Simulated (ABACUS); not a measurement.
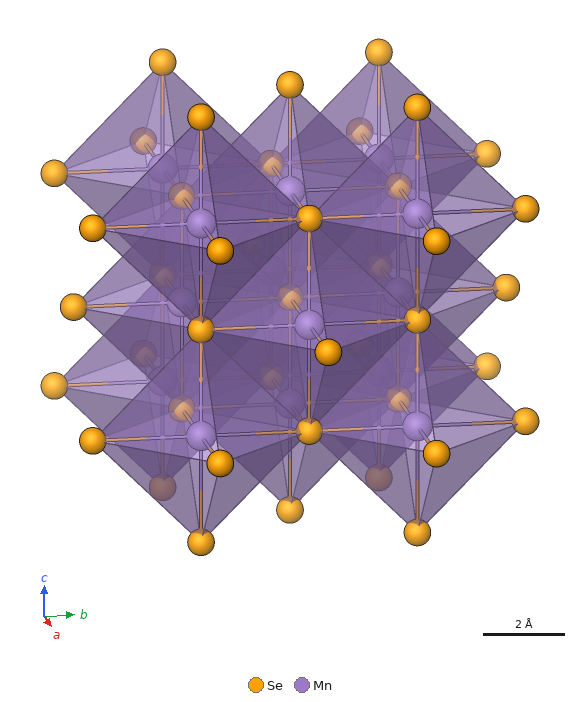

Fig. 1: The starting structure (polyhedral view of the cell 4 times as large as that of the calculation, set on its symmetry axes, seen slightly off an axis; polyhedra are completed across the faces of the cell).

Run report: MnSe, geometry relaxation (part 1 of 3)

MnSe (Fm-3m, 2 atoms in the cell), computed with Kohn-Sham DFT of a periodic cell, PBE, PseudoDojo NC SR 0.5 PBE stringent, spin-polarised (ABACUS 3.10.1).

The structure derives from a Materials Project entry.

### The input
```
INPUT_PARAMETERS
suffix              MnSe
calculation         cell-relax
basis_type          lcao
pseudo_dir          ./
orbital_dir         ./
latname             fcc
symmetry            1
dft_functional      pbe
ecutwfc             131
pseudo_rcut         10
nspin               2
nbands              26
ks_solver           genelpa
smearing_method     fd
smearing_sigma      0.00367493
scf_thr             1e-07
scf_nmax            100
mixing_type         broyden
mixing_beta         0.4
cal_force           1
cal_stress          1
out_mul             1
relax_nmax          60
force_thr_ev        0.01
relax_method        cg
out_stru            1
stress_thr          1
```

### File STRU
```
ATOMIC_SPECIES
Se 78.9710 Se.upf
Mn 54.9380 Mn.upf

NUMERICAL_ORBITAL
Se_confined-atom_7au_4s4p3d1f.orb
Mn_confined-atom_7au_4s3p3d1f.orb

LATTICE_CONSTANT
10.3341247237

ATOMIC_POSITIONS
Direct

Se
0.0
1
0.5000000000 0.5000000000 0.5000000000 1 1 1 mag 0

Mn
0.0
1
0.0000000000 0.0000000000 0.0000000000 1 1 1 mag 4
```

### File KPT
```
K_POINTS
0
Gamma
7 7 7 0 0 0
```

Hardware: 4 threads of Intel Xeon (Sapphire Rapids), 16 GiB of memory available, shared host.

Run as:
```bash
OMP_NUM_THREADS=1 mpirun -np 4 abacus > log
```

### Log
```
ABACUS v3.10.1

               Atomic-orbital Based Ab-initio Computation at UStc

 ------------------------------------------------------------------------------------

 READING GENERAL INFORMATION
                           global_out_dir = OUT.MnSe/
                           global_in_card = INPUT
                               pseudo_dir = ./
                              orbital_dir = ./
                                    DSIZE = 4
                                    GSIZE = 1

 READING UNITCELL INFORMATION
                                    ntype = 2
                  lattice constant (Bohr) = 10.3341
              lattice constant (Angstrom) = 5.46858

 READING ATOM TYPE 1
                               atom label = Se
                      L=0, number of zeta = 4
                      L=1, number of zeta = 4
                      L=2, number of zeta = 3
                      L=3, number of zeta = 1
             number of atom for this type = 1
               magnetization of element 1 = 0

 READING ATOM TYPE 2
                               atom label = Mn
                      L=0, number of zeta = 4
                      L=1, number of zeta = 3
                      L=2, number of zeta = 3
                      L=3, number of zeta = 1
             number of atom for this type = 1
               magnetization of element 2 = 4

                        TOTAL ATOM NUMBER = 2
DIRECT COORDINATES
    atom                   x                   y                   z     mag                  vx                  vy                  vz
taud_Se1            0.5000000000        0.5000000000        0.5000000000  0.0000        0.0000000000        0.0000000000        0.0000000000
taud_Mn1            0.0000000000        0.0000000000        0.0000000000  4.0000        0.0000000000        0.0000000000        0.0000000000

                          Volume (Bohr^3) = 275.906
                             Volume (A^3) = 40.885

 Lattice vectors: (Cartesian coordinate: in unit of a_0)
                 -0.5                  +0                +0.5
                   +0                +0.5                +0.5
                 -0.5                +0.5                  +0
 Reciprocal vectors: (Cartesian coordinate: in unit of 2 pi/a_0)
                   -1                  -1                  +1
                   +1                  +1                  +1
                   -1                  +1                  -1
 The esolver type has been set to : ksdft_lcao

                PAO radial cut off (Bohr) = 10

 Read in pseudopotential file is Se.upf
                     pseudopotential type = NC
          exchange-correlation functional = PBE
                 nonlocal core correction = 1
                        valence electrons = 24
                                     lmax = 2
                           number of zeta = 5
                     number of projectors = 6
                           L of projector = 0
                           L of projector = 0
                           L of projector = 1
                           L of projector = 1
                           L of projector = 2
                           L of projector = 2
                PAO radial cut off (Bohr) = 10

 Read in pseudopotential file is Mn.upf
                     pseudopotential type = NC
          exchange-correlation functional = PBE
                 nonlocal core correction = 1
                        valence electrons = 15
                                     lmax = 2
                           number of zeta = 4
                     number of projectors = 6
                           L of projector = 0
                           L of projector = 0
                           L of projector = 1
                           L of projector = 1
                           L of projector = 2
                           L of projector = 2
     initial pseudo atomic orbital number = 23
 The readin total magnetization is 4

 SETUP THE ELECTRONS NUMBER
            electron number of element Se = 24
      total electron number of element Se = 24
            electron number of element Mn = 15
      total electron number of element Mn = 15
            AUTOSET number of electrons:  = 39
                           occupied bands = 20
                                   NLOCAL = 73
                                   NBANDS = 26
                                   NBANDS = 26
                                   NLOCAL = 73

%%%%%%%%%%%%%%%%%%%%%%%%%%%%%%%%%%%%%%%%%%%%%%%%%%%%%%%%%%%%%%%%%%%%%%%%%%%%%%%%%%%%%%%%%%%%%%%%%%%%%%%%%%
 Warning: the number of valence electrons in pseudopotential > 6 for Se: [Ar] 3d10 4s2 4p4
 Warning: the number of valence electrons in pseudopotential > 7 for Mn: [Ar] 3d5 4s2
 Pseudopotentials with additional electrons can yield (more) accurate outcomes, but may be less efficient.
 If you're confident that your chosen pseudopotential is appropriate, you can safely ignore this warning.
%%%%%%%%%%%%%%%%%%%%%%%%%%%%%%%%%%%%%%%%%%%%%%%%%%%%%%%%%%%%%%%%%%%%%%%%%%%%%%%%%%%%%%%%%%%%%%%%%%%%%%%%%%

 SETUP THE PLANE WAVE BASIS
 energy cutoff for charge/potential (unit:Ry) = 524
            fft grid for charge/potential = [ 54, 54, 54 ]
                        fft grid division = [ 2, 2, 2 ]
        big fft grid for charge/potential = [ 27, 27, 27 ]
                                     nbxx = 5103
                                     nrxx = 40824

 SETUP PLANE WAVES FOR CHARGE/POTENTIAL
                    number of plane waves = 55849
                         number of sticks = 1921

 PARALLEL PW FOR CHARGE/POTENTIAL
     PROC   COLUMNS(POT)             PW
        1            480          13962
        2            480          13962
        3            480          13962
        4            481          13963
 --------------- sum -------------------
        4           1921          55849
                            number of |g| = 474
                                  max |g| = 1416
                                  min |g| = 3

----------- Double Check Mixing Parameters Begin ------------
mixing_type: broyden
mixing_beta: 0.4
mixing_gg0: 1
mixing_gg0_min: 0.1
mixing_beta_mag: 1.6
mixing_gg0_mag: 0
mixing_ndim: 8
----------- Double Check Mixing Parameters End ------------

 LATTICE VECTORS: (CARTESIAN COORDINATE: IN UNIT OF A0)
                 -0.5                  +0                +0.5
                   +0                +0.5                +0.5
                 -0.5                +0.5                  +0
                       right hand lattice = 1
                                   NORM_A = 0.707107
                                   NORM_B = 0.707107
                                   NORM_C = 0.707107
                           ALPHA (DEGREE) = 60
                           BETA  (DEGREE) = 60
                           GAMMA (DEGREE) = 60

 The lattice vectors have been changed (STRU_SIMPLE.cif)

(for optimal symmetric configuration:)
                             BRAVAIS TYPE = 3
                     BRAVAIS LATTICE NAME = 03. Cubic F (face-centered)
                                    ibrav = 3
                                    IBRAV = 3
                                  BRAVAIS = FACE CENTERED CUBIC
                       LATTICE CONSTANT A = 1
Original cell was already a primitive cell.
                        ROTATION MATRICES = 48
              PURE POINT GROUP OPERATIONS = 48
                   SPACE GROUP OPERATIONS = 48
                              POINT GROUP = O_h
               POINT GROUP IN SPACE GROUP = O_h

 SETUP K-POINTS
                                    nspin = 2
                   Input type of k points = Monkhorst-Pack(Gamma)
                                   nkstot = 343
                       right hand lattice = 1
(for reciprocal lattice: )
                             BRAVAIS TYPE = 2
                     BRAVAIS LATTICE NAME = 02. Cubic I (body-centered)
                                    ibrav = 2
                       right hand lattice = 1
(for k-lattice: )
                             BRAVAIS TYPE = 2
                     BRAVAIS LATTICE NAME = 02. Cubic I (body-centered)
                                    ibrav = 2
                       right hand lattice = 1
                        ROTATION MATRICES = 48
                               nkstot_ibz = 20
K-POINTS REDUCTION ACCORDING TO SYMMETRY
     IBZ    DIRECT_X    DIRECT_Y    DIRECT_Z  WEIGHT  ibz2bz
       1  0.00000000  0.00000000  0.00000000  0.0029       0
       2  0.14285714  0.14285714  0.14285714  0.0233       1
       3  0.28571429  0.28571429  0.28571429  0.0233       2
       4  0.42857143  0.42857143  0.42857143  0.0233       3
       5  0.14285714  0.14285714  0.00000000  0.0175       8
       6  0.28571429  0.14285714  0.28571429  0.0700       9
       7  0.42857143  0.28571429  0.42857143  0.0700      10
       8 -0.42857143  0.42857143  0.42857143  0.0700      11
       9  0.42857143  0.28571429  0.28571429  0.0700      12
      10  0.28571429  0.14285714  0.14285714  0.0350      13
      11  0.28571429  0.28571429  0.00000000  0.0175      16
      12  0.42857143  0.42857143  0.14285714  0.0700      17
      13 -0.28571429  0.42857143  0.42857143  0.0700      18
      14 -0.42857143  0.28571429  0.28571429  0.0350      19
      15  0.42857143  0.42857143  0.00000000  0.0175      24
      16 -0.14285714  0.42857143  0.42857143  0.0350      25
      17  0.42857143  0.28571429  0.14285714  0.0700      66
      18 -0.42857143  0.42857143  0.28571429  0.1399      67
      19 -0.42857143  0.42857143  0.14285714  0.0700      74
      20 -0.28571429  0.42857143  0.28571429  0.0700      75

                               nkstot now = 20
[... K-POINTS DIRECT COORDINATES: 20 rows ...]

           k-point number in this process = 20
       minimum distributed K point number = 20
[... stars of the k points ...]
                             nks(nspin=2) = 40
                          nkstot(nspin=2) = 40

[... K-POINTS CARTESIAN COORDINATES: 40 rows ...]

[... K-POINTS DIRECT COORDINATES: 40 rows ...]

 SETUP PLANE WAVES FOR WAVE FUNCTIONS
     energy cutoff for wavefunc (unit:Ry) = 131
              fft grid for wave functions = [ 54, 54, 54 ]
                    number of plane waves = 8657
                         number of sticks = 559

 PARALLEL PW FOR WAVE FUNCTIONS
     PROC   COLUMNS(POT)             PW
        1            139           2163
        2            140           2165
        3            140           2165
        4            140           2164
 --------------- sum -------------------
        4            559           8657

 SET NONLOCAL PSEUDOPOTENTIAL PROJECTORS
 SET NONLOCAL PSEUDOPOTENTIAL PROJECTORS
 max number of nonlocal projetors among all species is 6

 -------------------------------------------
 STEP OF RELAXATION : 1
 -------------------------------------------

 SETUP SEARCHING RADIUS FOR PROGRAM TO SEARCH ADJACENT ATOMS
                  longest orb rcut (Bohr) = 7
   longest nonlocal projector rcut (Bohr) = 1.66
                     search radius (Bohr) = 17.3
              searching radius is (Bohr)) = 17.3
         searching radius unit is (Bohr)) = 10.3
                         PeriodicBoundary = 1
                        Radius(unit:lat0) = 1.68
                                   glayer = [ 4, 4, 4 ]
                             glayer_minus = [ 3, 3, 3 ]

Find the coordinate range of the input atom(unit:lat0).
                                  min_tau = [ -3.5, -3, -3 ]
                                  max_tau = [ 3, 3.5, 3.5 ]
                                BoxNumber = [ 7, 7, 7 ]

 SETUP EXTENDED REAL SPACE GRID FOR GRID INTEGRATION
                          real space grid = [ 54, 54, 54 ]
                 big cell numbers in grid = [ 27, 27, 27 ]
             meshcell numbers in big cell = [ 2, 2, 2 ]
                        extended fft grid = [ 32, 32, 32 ]
                dimension of extened grid = [ 92, 92, 92 ]
                            UnitCellTotal = 125
              Atom number in sub-FFT-grid = 2
    Local orbitals number in sub-FFT-grid = 73
                                ParaV.nnr = 63667
                                 init_chg = atomic

 LCAO ALGORITHM --------------- ION=   1  ELEC=   1--------------------------------
          total magnetism (Bohr mag/cell) = 4.49533
       absolute magnetism (Bohr mag/cell) = 4.49533
                        nelec for spin up = 21.7477
                      nelec for spin down = 17.2523

 Density error is 0.0312637754132
----------------------------------------------------------
     Energy           Rydberg                 eV
----------------------------------------------------------
 E_KohnSham     -895.7880735251      -12187.8220003837
 E_Harris       -893.3841948599      -12155.1155532365
 E_Fermi        0.8159051755         11.1009594151
----------------------------------------------------------

 LCAO ALGORITHM --------------- ION=   1  ELEC=   2--------------------------------
          total magnetism (Bohr mag/cell) = 4.79086
       absolute magnetism (Bohr mag/cell) = 4.79089
                        nelec for spin up = 21.8954
                      nelec for spin down = 17.1046

 Density error is 0.0185332409451
----------------------------------------------------------
     Energy           Rydberg                 eV
----------------------------------------------------------
 E_KohnSham     -895.8024699171      -12188.0178733466
 E_Harris       -895.0479150118      -12177.7516271808
 E_Fermi        0.8680155536         11.8099574810
----------------------------------------------------------

 LCAO ALGORITHM --------------- ION=   1  ELEC=   3--------------------------------
          total magnetism (Bohr mag/cell) = 4.74004
       absolute magnetism (Bohr mag/cell) = 4.74005
                        nelec for spin up = 21.87
                      nelec for spin down = 17.13

 Density error is 0.0086757401614
```
